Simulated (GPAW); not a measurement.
# A resonance of the Al K edge of AlN (P6_3mc) against bond length

The cell was scaled uniformly, with the atoms at fixed fractional places, and the Al K spectrum of atom 1 (4 N at 1.89 Å (tetrahedral, site symmetry 3m) at V × 1) was computed each time (GPAW, PBE, full core hole (charged cell), 16-atom cell with 5.9 Å between holes, 5×5×5 k points, dipole transitions, Gaussian full width 0.9 eV up to 4 eV, rising linearly to 3.5 eV at 25 eV). One of the maxima over 12 eV that can be followed through the series is drawn at random; its energy counts from each run's own zero, the lowest empty level, and is refined by a parabola through three grid points.

| volume | nearest distance R (Å) | maximum (eV) |
| --- | --- | --- |
| V × 0.94 | 1.854 | ? |
| V × 0.97 | 1.874 | 18.49 |
| V × 1 | 1.893 | 18.18 |
| V × 1.03 | 1.912 | 17.89 |
| V × 1.06 | 1.930 | 17.62 |

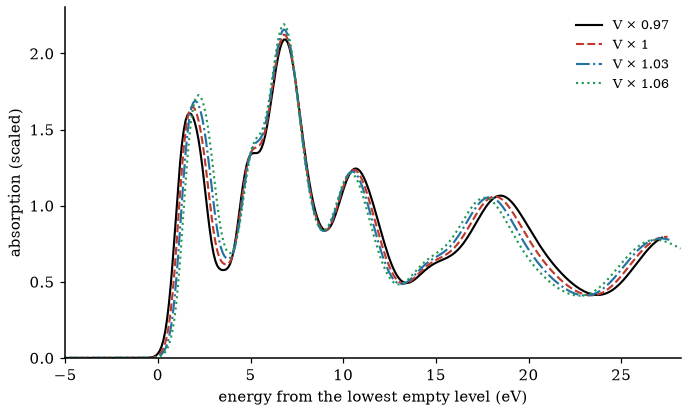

The spectra of the runs whose value is given.

The database entry behind the starting cell differs from later determinations by our own check (inner coordinate u about 0.002 short), so it need not match the best structure at ambient conditions.

Q: A scattering resonance should follow E = a + b/R². Fit this to the given rows and predict the maximum at V × 0.94.

With x = 1/R²: 0.28475, 0.27906, 0.27354 and 0.26846 Å⁻², mean 0.27645; the mean of E is 18.045 eV. Σ(x − x̄)(E − Ē) = 0.007893 and Σ(x − x̄)² = 0.000148, so b = 53.3 eV Å² and a = 18.045 − 53.3 × 0.27645 = 3.30 eV. The line passes the given rows within 0.00 eV. At R = 1.854 Å, x = 0.29092 and E = 18.82 eV. The run gives 18.82 eV: the extrapolation misses by -0.00 eV, against a total move of 1.20 eV over the series. The offset a shouldn't be read as the rule's energy origin: the zero itself moves with volume. Over so small a range of R any smooth trend fits this form. The holes are only 5.9 Å apart, so the shape is probably not converged with cell size; no larger cell was run here. The mesh is coarse (0.27 Å⁻¹ between points), so small maxima may be mesh ripples.

Wall times in the study that this comes from, which may hold more runs than are used here (GPAW, PBE, AlN, cutoff 500 eV), all on 4 MPI ranks of AMD EPYC 9B45 (Zen 5), shared host:

| run | atoms | k-mesh | spectrum's k-mesh | empty bands | core hole | wall time |
| --- | --- | --- | --- | --- | --- | --- |
| SCF | 4 | 9×9×5 | – | – | – | 6 s |
| core-level spectrum | 16 | 4×4×4 | 5×5×5 | 102 | FCH | 85 s |
| core-level spectrum | 16 | 4×4×4 | 5×5×5 | 96 | FCH | 78 s |
| core-level spectrum | 16 | 4×4×4 | 5×5×5 | 99 | FCH | 81 s |
| core-level spectrum | 16 | 4×4×4 | 5×5×5 | 105 | FCH | 89 s |
| core-level spectrum | 16 | 4×4×4 | 5×5×5 | 108 | FCH | 89 s |

[Hosts, paths, dates, database ids (printed as entryN), source tags and the programs' standing remarks are cut or masked in the printed files.]

[Lists of maxima count a maximum above −3 eV only where it reaches 4 % of the highest in the window and stands out from its surroundings by 2 % of it (1.5 % where it reaches 55 %); shoulders and weaker maxima are passed over, and of the rest the first, up to two pre-edge ones and the few strongest are named.]
